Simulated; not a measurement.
## BaBr2 (Pnma): the host for defect calculations

Aim: the runs on the perfect crystal BaBr2 (Pnma) that a defect calculation needs first.

Program: an electronic-structure code. Level of theory: plane-wave PAW DFT, PBEsol; single point of the host's primitive cell on a dense mesh; PAW set soft_1, in the first sound run; inputs show where later runs differ. Results are calculated unless marked as measured.

## (1) The starting structure

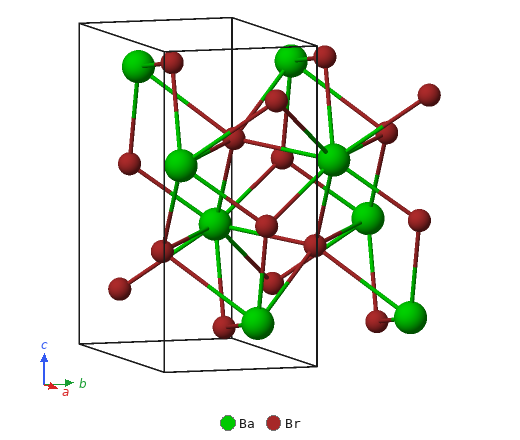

The cell as given, slightly off an axis (barium green, bromine red). 1×2×1 cells are drawn.

## (2) Primitive cell on a dense mesh

A dense mesh gives the host's converged energy, against which the supercell's sampling is tested.

dense/input.yaml reads:

```yaml
crystal:
  lattice:
    - [8.1508802014, 0.0, 0.0]
    - [0.0, 4.9058653712, 0.0]
    - [0.0, 0.0, 9.8277446018]
  atoms:
    - { symbol: Ba, position: [0.2474841783, 0.25, 0.8823902652] }
    - { symbol: Ba, position: [0.7525158217, 0.75, 0.1176097348] }
    - { symbol: Ba, position: [0.7474841783, 0.25, 0.6176097348] }
    - { symbol: Ba, position: [0.2525158217, 0.75, 0.3823902652] }
    - { symbol: Br, position: [0.0278774894, 0.25, 0.1691777713] }
    - { symbol: Br, position: [0.9721225106, 0.75, 0.8308222287] }
    - { symbol: Br, position: [0.5278774894, 0.25, 0.3308222287] }
    - { symbol: Br, position: [0.4721225106, 0.75, 0.6691777713] }
    - { symbol: Br, position: [0.3570243336, 0.75, 0.0702294275] }
    - { symbol: Br, position: [0.6429756664, 0.25, 0.9297705725] }
    - { symbol: Br, position: [0.8570243336, 0.75, 0.4297705725] }
    - { symbol: Br, position: [0.1429756664, 0.25, 0.5702294275] }
basis:
  ecutwfc: 420
  xc_grid: 2
hamiltonian:
  xc: pbesol
  pseudopotentials: { kind: paw, paw: { folder: soft_1 }, xc_functional: pbe }
kpoints:
  mp_grid: { grid: [4, 6, 3] }
scf:
  occupations: { method: fermi_dirac, width: 0.01 }
  max_iter: 80
```

Started as:

```
dft run input.yaml --threads 8 --pin off --max-ram 15073MiB --backend cpu --events-out ev --progress --plain --runs-dir out
```

Numbers of over 12 decimals in the logs are rounded to 6 here.

The log of the run:

```text
Engine: dft, aarch64-unknown-linux-gnu
Pseudopotentials: kind: paw
Pseudopotential: Ba, paw, valence charge 10, recommended cutoff 420 eV (normal), soft_1/Ba.paw
Pseudopotential: Br, paw, valence charge 7, recommended cutoff 420 eV (normal), soft_1/Br.paw
Functional definition: PBEsol
  exchange = pbesol_x
  correlation = pbesol_c
Crystal: 12 atoms, lattice volume = 392.983 Å³
Basis set: ecut = 420 eV, 7675 PW (Γ), exchange–correlation on 120×72×144 points (8 copies of the dense FFT grid, shifted against one another)
Bands: 60, of which v1, the nominal top of the filled ones, is band 48 counted from 1 (47 counted from 0)
Symmetry: 8 space group operations
Space group: Pnma (ITA 62), of the structure as read, at distance tolerance 7.3e-5 Å
k-points: 24 of 72
Non-local potential: Ba, projectors of the file, l = 0: 3, l = 1: 2, l = 2: 2, l = 3: 2
Non-local potential: Br, projectors of the file, l = 0: 2, l = 1: 2, l = 2: 2
PAW form: soft (Blöchl's): semilocal exchange-correlation on the pseudo side does not see the compensation charge
PAW frozen core: Ba, regenerated for the run's functional, and the local potential with it (the file was generated under x = pbe(κ = 0.804, μ = 0.219515), c = pbe(β = 0.066725))
PAW frozen core: Br, regenerated for the run's functional, and the local potential with it (the file was generated under x = pbe(κ = 0.804, μ = 0.219515), c = pbe(β = 0.066725))
PAW one-centre angular grid: Ba, 194 points (default); XC on 64 Gauss nodes
PAW one-centre angular grid: Br, 110 points (default); XC on 64 Gauss nodes
Initial density: superposition of atomic densities (chi_scale 0.1, normalization cell, long waves kept (reshape's long-wave potential 0.00 eV rms))
Initial wavefunctions: pseudopotential atomic-orbital guess
Functional: x = pbesol(κ = 0.804, μ = 0.123457), c = pbesol(β = 0.046)
SCF iter   1: F=—  HF=-45374.799677 eV  |F-HF|=—  |Δ(HF+E_count)|=         —  Δρ=3.48e-2  dr2=1.27e1  ethr=3.10e-3  ⟨swp⟩=12.6  Hψ=8023  notcnv=0
preconditioner: auto → Resta (q_TF=auto, 2.157 Å⁻¹)  ε∞=3.6  [insulator: Δε(μ)=2.736 eV  Ē_g=10.929 eV  σ=0.010 eV  W_gap=1.00  n_scr=72 (ndim 8)  ℏωp=17.6 eV  f_vac=0.000  D(μ)=0.00/eV (n_scr^D=0)  ε∞_Penn≈3.6]
SCF iter   2: F=—  HF=-45370.751922 eV  |F-HF|=—  |Δ(HF+E_count)|=    4.05e0  Δρ=1.32e-2  dr2=2.01e0  ethr=3.10e-3  ⟨swp⟩=3.5  Hψ=2832  notcnv=0  defer=147
SCF iter   3: F=—  HF=-45369.950811 eV  |F-HF|=—  |Δ(HF+E_count)|=   8.01e-1  Δρ=4.48e-3  dr2=1.71e-1  ethr=2.09e-3  ⟨swp⟩=3.2  Hψ=2479  notcnv=0  defer=147
SCF iter   4: F=—  HF=-45369.913749 eV  |F-HF|=—  |Δ(HF+E_count)|=   3.71e-2  Δρ=9.67e-4  dr2=4.83e-3  ethr=1.78e-4  ⟨swp⟩=3.8  Hψ=2547  notcnv=0  defer=147
SCF iter   5: F=—  HF=-45369.915948 eV  |F-HF|=—  |Δ(HF+E_count)|=   2.20e-3  Δρ=2.03e-4  dr2=2.46e-4  ethr=5.03e-6  ⟨swp⟩=3.0  Hψ=2526  notcnv=0  defer=75
automatic band count: iteration 5 solves 57 bands in place of 60: the levels show a gap, and the empty bands left out lie too high to hold charge; the band table lists the bands solved (type scf.n_extra_bands for more)
SCF iter   6: F=—  HF=-45369.916297 eV  |F-HF|=—  |Δ(HF+E_count)|=   3.48e-4  Δρ=6.15e-5  dr2=2.03e-5  ethr=2.57e-7  ⟨swp⟩=2.0  Hψ=2487  notcnv=0  defer=75
SCF iter   7: F=—  HF=-45369.916314 eV  |F-HF|=—  |Δ(HF+E_count)|=   1.73e-5  Δρ=1.20e-5  dr2=6.95e-7  ethr=2.12e-8  ⟨swp⟩=2.0  Hψ=2109  notcnv=0  defer=75
SCF iter   8: F=-45369.916315 eV  HF=-45369.916315 eV  |F-HF|=1.77e-8  |Δ(HF+E_count)|=   1.13e-6  Δρ=1.85e-6  dr2=1.79e-8  ethr=4.09e-10  ⟨swp⟩=2.0  Hψ=2616  notcnv=0
SCF 1 converged in 8 iterations: F = -45369.916315 eV  dr2 = 1.79e-8
  greatest PAW one-centre occupation: 0.955 electrons in one spin orbital (limit 2), on the Ba atom at site 3 (counted from 0), in its partial waves of l = 0
SCF converged after 8 iterations
Free energy (F): -45369.916315 eV
Harris-Foulkes:  -45369.916315 eV  (|F-HF|=1.77e-8)
Internal energy: -45369.916315 eV  (E = F + TS)
E sigma→0 (E₀):  -45369.916315 eV
Fermi energy:    6.481307 eV
--- Per-component energies (eV) ---
  E_band       = -305.730680
  E_kinetic    = 1695.553604
  E_local      = -2636.661932  (includes V_loc(G=0)·N_el)
  E_nonlocal   = 792.344545
  E_hartree    = 724.595426
  E_xc         = -2350.874322
  E_vxc        = -1392.042166  (∫ρ·V_xc dr)
  E_paw        = -38592.235246  (= ΣΔE_a)
  E_vpaw       = -214.116683  (= ΣTr[D̂ρ^β])
  E_aug_tail   = -0.000019  (compensation charges beyond the density's cutoff)
  E_ewald      = -5003.982288
  E_core_change = 1.343917  (= ΣΔE_core)
  E_smearing   = -0.000000  (= −TS)
  E_closure    = -0.000000  (closes the sum)
  Σ components = -45369.916315   (vs F -45369.916315, Δ=0.00e0)
```

Elapsed: 11 s, on 8 threads of Arm Neoverse N1, shared host; peak memory 1.6 GiB.

The column dr2 measures how far the density is from self-consistency, as an energy; F and HF (Harris–Foulkes) agree once it is small.

## (3) Self-consistent run

This step: plane-wave PAW DFT, PBEsol; single point of the defect-free supercell, a test of its k-points; PAW set soft_1.

System of this step: BaBr2 (Pnma). The cell holds 72 atoms: 24 Ba and 48 Br. Cell: a = 16.302 Å, b = 14.718 Å, c = 9.828 Å, α = 90.0°, β = 90.0°, γ = 90.0°.

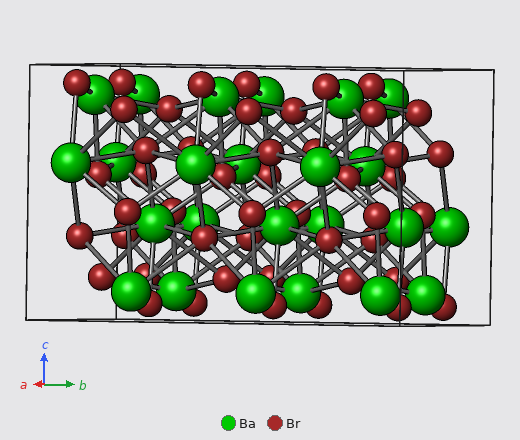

The cell of this step (barium green, bromine red).

pristine.sampling/input.yaml reads:

```yaml
crystal:
  lattice:
    - [16.3017604028, 0.0, 0.0]
    - [0.0, 14.7175961136, 0.0]
    - [0.0, 0.0, 9.8277446018]
  atoms:
    - { symbol: Ba, position: [0.1237420892, 0.0833333333, 0.8823902652] }
    - { symbol: Ba, position: [0.3762579108, 0.25, 0.1176097348] }
    - { symbol: Ba, position: [0.3737420892, 0.0833333333, 0.6176097348] }
    - { symbol: Ba, position: [0.1262579108, 0.25, 0.3823902652] }
    - { symbol: Br, position: [0.0139387447, 0.0833333333, 0.1691777713] }
    - { symbol: Br, position: [0.4860612553, 0.25, 0.8308222287] }
    - { symbol: Br, position: [0.2639387447, 0.0833333333, 0.3308222287] }
    - { symbol: Br, position: [0.2360612553, 0.25, 0.6691777713] }
    - { symbol: Br, position: [0.1785121668, 0.25, 0.0702294275] }
    - { symbol: Br, position: [0.3214878332, 0.0833333333, 0.9297705725] }
    - { symbol: Br, position: [0.4285121668, 0.25, 0.4297705725] }
    - { symbol: Br, position: [0.0714878332, 0.0833333333, 0.5702294275] }
    - { symbol: Ba, position: [0.1237420892, 0.4166666667, 0.8823902652] }
    - { symbol: Ba, position: [0.3762579108, 0.5833333333, 0.1176097348] }
    - { symbol: Ba, position: [0.3737420892, 0.4166666667, 0.6176097348] }
    - { symbol: Ba, position: [0.1262579108, 0.5833333333, 0.3823902652] }
    - { symbol: Br, position: [0.0139387447, 0.4166666667, 0.1691777713] }
    - { symbol: Br, position: [0.4860612553, 0.5833333333, 0.8308222287] }
    - { symbol: Br, position: [0.2639387447, 0.4166666667, 0.3308222287] }
    - { symbol: Br, position: [0.2360612553, 0.5833333333, 0.6691777713] }
    - { symbol: Br, position: [0.1785121668, 0.5833333333, 0.0702294275] }
    - { symbol: Br, position: [0.3214878332, 0.4166666667, 0.9297705725] }
    - { symbol: Br, position: [0.4285121668, 0.5833333333, 0.4297705725] }
    - { symbol: Br, position: [0.0714878332, 0.4166666667, 0.5702294275] }
    - { symbol: Ba, position: [0.1237420892, 0.75, 0.8823902652] }
    - { symbol: Ba, position: [0.3762579108, 0.9166666667, 0.1176097348] }
    - { symbol: Ba, position: [0.3737420892, 0.75, 0.6176097348] }
    - { symbol: Ba, position: [0.1262579108, 0.9166666667, 0.3823902652] }
    - { symbol: Br, position: [0.0139387447, 0.75, 0.1691777713] }
    - { symbol: Br, position: [0.4860612553, 0.9166666667, 0.8308222287] }
    - { symbol: Br, position: [0.2639387447, 0.75, 0.3308222287] }
    - { symbol: Br, position: [0.2360612553, 0.9166666667, 0.6691777713] }
    - { symbol: Br, position: [0.1785121668, 0.9166666667, 0.0702294275] }
    - { symbol: Br, position: [0.3214878332, 0.75, 0.9297705725] }
    - { symbol: Br, position: [0.4285121668, 0.9166666667, 0.4297705725] }
    - { symbol: Br, position: [0.0714878332, 0.75, 0.5702294275] }
    - { symbol: Ba, position: [0.6237420892, 0.0833333333, 0.8823902652] }
    - { symbol: Ba, position: [0.8762579108, 0.25, 0.1176097348] }
    - { symbol: Ba, position: [0.8737420892, 0.0833333333, 0.6176097348] }
    - { symbol: Ba, position: [0.6262579108, 0.25, 0.3823902652] }
    - { symbol: Br, position: [0.5139387447, 0.0833333333, 0.1691777713] }
    - { symbol: Br, position: [0.9860612553, 0.25, 0.8308222287] }
    - { symbol: Br, position: [0.7639387447, 0.0833333333, 0.3308222287] }
    - { symbol: Br, position: [0.7360612553, 0.25, 0.6691777713] }
    - { symbol: Br, position: [0.6785121668, 0.25, 0.0702294275] }
    - { symbol: Br, position: [0.8214878332, 0.0833333333, 0.9297705725] }
    - { symbol: Br, position: [0.9285121668, 0.25, 0.4297705725] }
    - { symbol: Br, position: [0.5714878332, 0.0833333333, 0.5702294275] }
    - { symbol: Ba, position: [0.6237420892, 0.4166666667, 0.8823902652] }
    - { symbol: Ba, position: [0.8762579108, 0.5833333333, 0.1176097348] }
    - { symbol: Ba, position: [0.8737420892, 0.4166666667, 0.6176097348] }
    - { symbol: Ba, position: [0.6262579108, 0.5833333333, 0.3823902652] }
    - { symbol: Br, position: [0.5139387447, 0.4166666667, 0.1691777713] }
    - { symbol: Br, position: [0.9860612553, 0.5833333333, 0.8308222287] }
    - { symbol: Br, position: [0.7639387447, 0.4166666667, 0.3308222287] }
    - { symbol: Br, position: [0.7360612553, 0.5833333333, 0.6691777713] }
    - { symbol: Br, position: [0.6785121668, 0.5833333333, 0.0702294275] }
    - { symbol: Br, position: [0.8214878332, 0.4166666667, 0.9297705725] }
    - { symbol: Br, position: [0.9285121668, 0.5833333333, 0.4297705725] }
    - { symbol: Br, position: [0.5714878332, 0.4166666667, 0.5702294275] }
    - { symbol: Ba, position: [0.6237420892, 0.75, 0.8823902652] }
    - { symbol: Ba, position: [0.8762579108, 0.9166666667, 0.1176097348] }
    - { symbol: Ba, position: [0.8737420892, 0.75, 0.6176097348] }
    - { symbol: Ba, position: [0.6262579108, 0.9166666667, 0.3823902652] }
    - { symbol: Br, position: [0.5139387447, 0.75, 0.1691777713] }
    - { symbol: Br, position: [0.9860612553, 0.9166666667, 0.8308222287] }
    - { symbol: Br, position: [0.7639387447, 0.75, 0.3308222287] }
    - { symbol: Br, position: [0.7360612553, 0.9166666667, 0.6691777713] }
    - { symbol: Br, position: [0.6785121668, 0.9166666667, 0.0702294275] }
    - { symbol: Br, position: [0.8214878332, 0.75, 0.9297705725] }
    - { symbol: Br, position: [0.9285121668, 0.9166666667, 0.4297705725] }
    - { symbol: Br, position: [0.5714878332, 0.75, 0.5702294275] }
basis:
  ecutwfc: 420
  xc_grid: 2
hamiltonian:
  xc: pbesol
  pseudopotentials: { kind: paw, paw: { folder: soft_1 }, xc_functional: pbe }
kpoints:
  mp_grid: { grid: [1, 1, 1], shift: [0.25, 0.25, 0.25] }
scf:
  occupations: { method: fermi_dirac, width: 0.01 }
  max_iter: 80
```

The log of the run:

```text
[...]
Crystal: 72 atoms, lattice volume = 2357.899 Å³
Basis set: ecut = 420 eV, 46151 PW (Γ), exchange–correlation on 240×200×144 points (8 copies of the dense FFT grid, shifted against one another)
Bands: 360, of which v1, the nominal top of the filled ones, is band 288 counted from 1 (287 counted from 0)
Symmetry: 12 space group operations
k-points: 1
[...]
SCF iter   1: F=—  HF=-272248.821092 eV  |F-HF|=—  |Δ(HF+E_count)|=         —  Δρ=3.48e-2  dr2=7.64e1  ethr=3.10e-3  ⟨swp⟩=11.0  Hψ=2099  notcnv=0  defer=5
[...]
SCF iter   8: F=-272219.499147 eV  HF=-272219.499147 eV  |F-HF|=1.26e-7  |Δ(HF+E_count)|=   6.98e-6  Δρ=1.89e-6  dr2=1.12e-7  ethr=1.74e-10  ⟨swp⟩=2.0  Hψ=625  notcnv=0
SCF 1 converged in 8 iterations: F = -272219.499147 eV  dr2 = 1.12e-7
[...]
SCF converged after 8 iterations
Free energy (F): -272219.499147 eV
[...]
Internal energy: -272219.499147 eV  (E = F + TS)
E sigma→0 (E₀):  -272219.499147 eV
Fermi energy:    6.589103 eV
[...]
```

Run time: 21 s. Hardware: 8 threads; peak memory 4.5 GiB.

Numbers from this step:

```
energy over dense mesh : -1.74e-5 eV/atom
```

(Continued in part 2 of 3.)

[Logs are printed without paths, hosts, clocks, repeated set-up lines and the standing remarks that a program may print on its own settings, such as how far it seeks lower states.]

[Hosts, paths, dates, database ids (printed as entryN), source tags and the programs' standing remarks are cut or masked in the printed files.]

[Runs of the host that timed out are not shown.]

[For some hosts the program warned that the k-mesh of the response run may be too coarse for force constants and the static dielectric constant; such warnings are not always shown.]
